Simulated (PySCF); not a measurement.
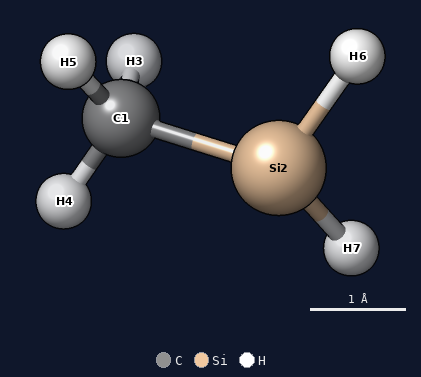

**Figure 1.** The input geometry (ball-and-stick view, seen at a tilt; atoms are numbered from 1 in the order of the input). Bond lengths as drawn: C–H 1.09 Å, C–Si 1.87 Å and H–Si 1.49 Å.

**Single-point calculation, with input and output: CH5Si (charge +1)**

CH5Si, charge +1, computed with RPA (PBE)/aug-cc-pVDZ, RKS (PySCF 2.14.0).

The geometry is that of the parent species in another charge or spin state. The geometry comes from this level: PBE0-D4/def2-TZVP.

### Input (calc.py)
```python
from pyscf import gto, dft
from pyscf.gw.rpa import RPA

system = gto.Mole()
system.atom = '''
C     -0.231680    -1.517828     0.179902
Si     0.332970     1.955489     0.593374
H     -0.387016    -1.993472    -1.826609
H      1.321297    -2.614058     0.981713
H     -1.978732    -2.093250     1.113994
H     -1.798074     3.489190    -0.426511
H      2.741237     2.774118    -0.616051
'''
system.verbose = 4
system.charge = 1
system.basis = 'aug-cc-pvdz'
system.unit = 'bohr'
system.max_memory = 1860
system.spin = 0
system.build()

mf = dft.RKS(system, xc='pbe')
mf.grids.level = 5
mf.conv_tol = 1e-10
mf.kernel()
if not mf.converged:
    mf = mf.newton().run(mf.mo_coeff, mf.mo_occ)

rpa = RPA(mf, frozen=6)
rpa.kernel()
e_exx = mf.to_hf().energy_tot(mf.make_rdm1())
etot = e_exx + rpa.e_corr
print('E = %.10f Eh' % etot)
```

Run as:
```bash
OMP_NUM_THREADS=1 python calc.py
```

### What the program printed
```
PySCF version 2.14.0

[INPUT] num. atoms = 7
[INPUT] num. electrons = 24
[INPUT] charge = 1
[INPUT] spin (= nelec alpha-beta = 2S) = 0
[INPUT] symmetry False subgroup None
[INPUT] Mole.unit = bohr
[INPUT] Symbol           X                Y                Z      unit          X                Y                Z       unit  Magmom
[INPUT]  1 C     -0.122599776226  -0.803199987696   0.095200038599 AA   -0.231680000000  -1.517828000000   0.179902000000 Bohr   0.0
[INPUT]  2 Si     0.176200135920   1.034800215005   0.313999998352 AA    0.332970000000   1.955489000000   0.593374000000 Bohr   0.0
[INPUT]  3 H     -0.204800047461  -1.054899953007  -0.966599856061 AA   -0.387016000000  -1.993472000000  -1.826609000000 Bohr   0.0
[INPUT]  4 H      0.699200261257  -1.383299921623   0.519500147264 AA    1.321297000000  -2.614058000000   0.981713000000 Bohr   0.0
[INPUT]  5 H     -1.047099880918  -1.107700196758   0.589500237902 AA   -1.978732000000  -2.093250000000   1.113994000000 Bohr   0.0
[INPUT]  6 H     -0.951499784348   1.846399832570  -0.225699901407 AA   -1.798074000000   3.489190000000  -0.426511000000 Bohr   0.0
[INPUT]  7 H      1.450600150131   1.468000026003  -0.326000149964 AA    2.741237000000   2.774118000000  -0.616051000000 Bohr   0.0

nuclear repulsion = 55.6830745775691
number of shells = 41
number of NR pGTOs = 140
number of NR cGTOs = 95
basis = aug-cc-pvdz
ecp = {}

******** <class 'pyscf.dft.rks.RKS'> ********
method = RKS
initial guess = minao
damping factor = 0
level_shift factor = 0
DIIS = <class 'pyscf.scf.diis.CDIIS'>
diis_start_cycle = 1
diis_space = 8
diis_damp = 0
SCF conv_tol = 1e-10
SCF conv_tol_grad = None
SCF max_cycles = 50
direct_scf = True
direct_scf_tol = 1e-13
XC library pyscf.dft.libxc version 7.0.0
    S. Lehtola, C. Steigemann, M. J.T. Oliveira, and M. A.L. Marques.,  SoftwareX 7, 1–5 (2018)
XC functionals = pbe
    J. P. Perdew, K. Burke, and M. Ernzerhof.,  Phys. Rev. Lett. 77, 3865 (1996)
    J. P. Perdew, K. Burke, and M. Ernzerhof.,  Phys. Rev. Lett. 78, 1396 (1997)
    J. P. Perdew, K. Burke, and M. Ernzerhof.,  Phys. Rev. Lett. 77, 3865 (1996)
    J. P. Perdew, K. Burke, and M. Ernzerhof.,  Phys. Rev. Lett. 78, 1396 (1997)
radial grids:
    Treutler-Ahlrichs [JCP 102, 346 (1995); DOI:10.1063/1.469408] (M4) radial grids

becke partition: Becke, JCP 88, 2547 (1988); DOI:10.1063/1.454033
pruning grids: <function nwchem_prune>
grids dens level: 5
symmetrized grids: False
atomic radii adjust function: <function treutler_atomic_radii_adjust>
small_rho_cutoff = 0
Set gradient conv threshold to 1e-05
Initial guess from minao.
tot grids = 204232
init E= -330.196442657791
  HOMO = -0.345782973289883  LUMO = -0.174171802110707  gap/eV = 4.66978
cycle= 1 E= -329.967576738244  delta_E= 0.229  |g|= 0.451  |ddm|= 2.91
  HOMO = -0.490604754692066  LUMO = -0.442969586003088  gap/eV = 1.29622
cycle= 2 E= -329.657167481756  delta_E= 0.31  |g|= 1.02  |ddm|= 1.51
  HOMO = -0.538424934948583  LUMO = -0.414582480080767  gap/eV = 3.36992
cycle= 3 E= -330.032570132975  delta_E= -0.375  |g|= 0.0835  |ddm|= 1.17
  HOMO = -0.534609683229203  LUMO = -0.413606799424305  gap/eV = 3.29266
cycle= 4 E= -330.035780320114  delta_E= -0.00321  |g|= 0.0308  |ddm|= 0.228
  HOMO = -0.537068386441923  LUMO = -0.41678280662344  gap/eV = 3.27314
cycle= 5 E= -330.036139652368  delta_E= -0.000359  |g|= 0.00991  |ddm|= 0.0532
  HOMO = -0.536067332491368  LUMO = -0.41545824176119  gap/eV = 3.28194
cycle= 6 E= -330.036179556735  delta_E= -3.99e-05  |g|= 0.00193  |ddm|= 0.0144
  HOMO = -0.536383506016474  LUMO = -0.415577604972878  gap/eV = 3.28730
cycle= 7 E= -330.036180742805  delta_E= -1.19e-06  |g|= 0.000215  |ddm|= 0.00241
  HOMO = -0.536374242831056  LUMO = -0.41558559967395  gap/eV = 3.28683
cycle= 8 E= -330.036180759752  delta_E= -1.69e-08  |g|= 3.9e-05  |ddm|= 0.000352
  HOMO = -0.536370139987669  LUMO = -0.415577603855415  gap/eV = 3.28693
cycle= 9 E= -330.036180760503  delta_E= -7.5e-10  |g|= 8.81e-06  |ddm|= 7e-05
  HOMO = -0.536370647838615  LUMO = -0.415577456886605  gap/eV = 3.28695
cycle= 10 E= -330.036180760536  delta_E= -3.36e-11  |g|= 2.5e-06  |ddm|= 1.45e-05
  HOMO = -0.536370217690756  LUMO = -0.415577532169724  gap/eV = 3.28694
```

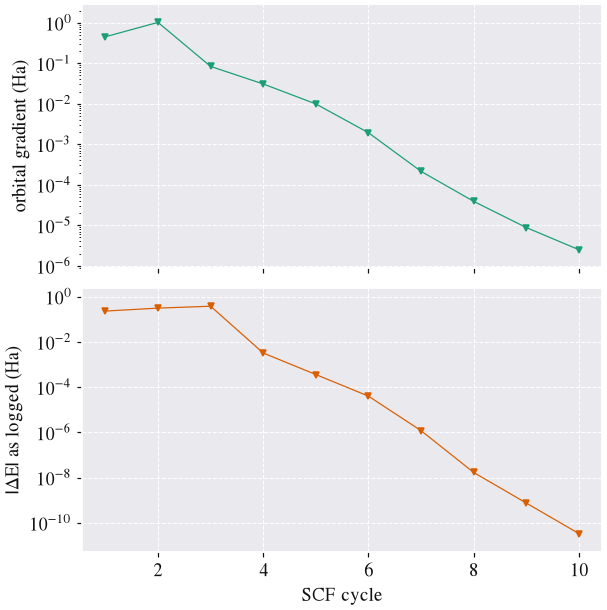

**Figure 2.** Convergence of the self-consistent field: orbital gradient and size of the energy change against the SCF cycle. The residual comes down, with one marked jump up, by a factor of about 2.5, at step 2.

```
Extra cycle  E= -330.036180760537  delta_E= -9.66e-13  |g|= 2.67e-06  |ddm|= 5.99e-06
converged SCF energy = -330.036180760537

******** <class 'pyscf.gw.rpa.RPA'> ********
method = RPA
nocc = 6  nmo = 89
frozen orbitals = 6
mem_avail = 1632.71  mem_blk = 0.07  auxlen = 279

******** <class 'pyscf.df.df.DF'> ********
auxbasis = auxmol.basis = {'H': 'aug-cc-pvdz-ri', 'C': 'aug-cc-pvdz-ri', 'Si': 'aug-cc-pvdz-ri'}
Lowest orbital energy difference:  1.2079e-01
E(RPA) = -329.817867014153  E_corr = -0.451711287219417  E_hf = -329.366155726934
E = -329.8174784836 Eh
```

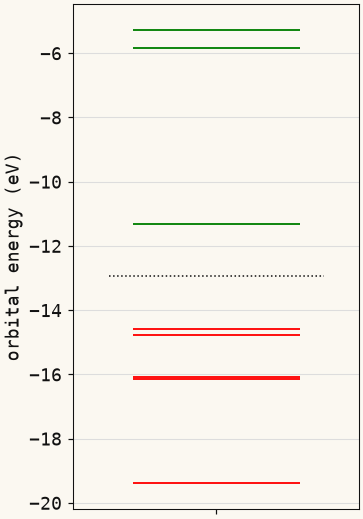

**Figure 3.** Orbital energies near the frontier (SCF reference); the dotted line parts filled from empty levels, and levels within 0.02 eV of each other stand side by side. Highest filled −14.60 eV, lowest empty −11.31 eV, 3.29 eV apart.

### Results in brief

```json
{"quantity": "outcome", "value": "converged"}
{"quantity": "total energy", "value": "−329.817478 hartree"}
{"quantity": "SCF energy", "value": "−330.036181 hartree"}
{"quantity": "correlation energy", "value": "−0.451711 hartree"}
{"quantity": "basis functions", "value": "95"}
{"quantity": "HOMO of the SCF reference", "value": "−14.60 eV"}
{"quantity": "LUMO of the SCF reference", "value": "−11.31 eV"}
{"quantity": "hardware", "value": "1 thread of Intel Xeon @ 2.70GHz, 189 GiB of memory available, shared host"}
{"quantity": "wall time", "value": "15 s"}
{"quantity": "peak memory", "value": "0.46 GiB"}
```

### Remarks

The record of the run, not the program, notes: dipole of an ion depends on the origin.
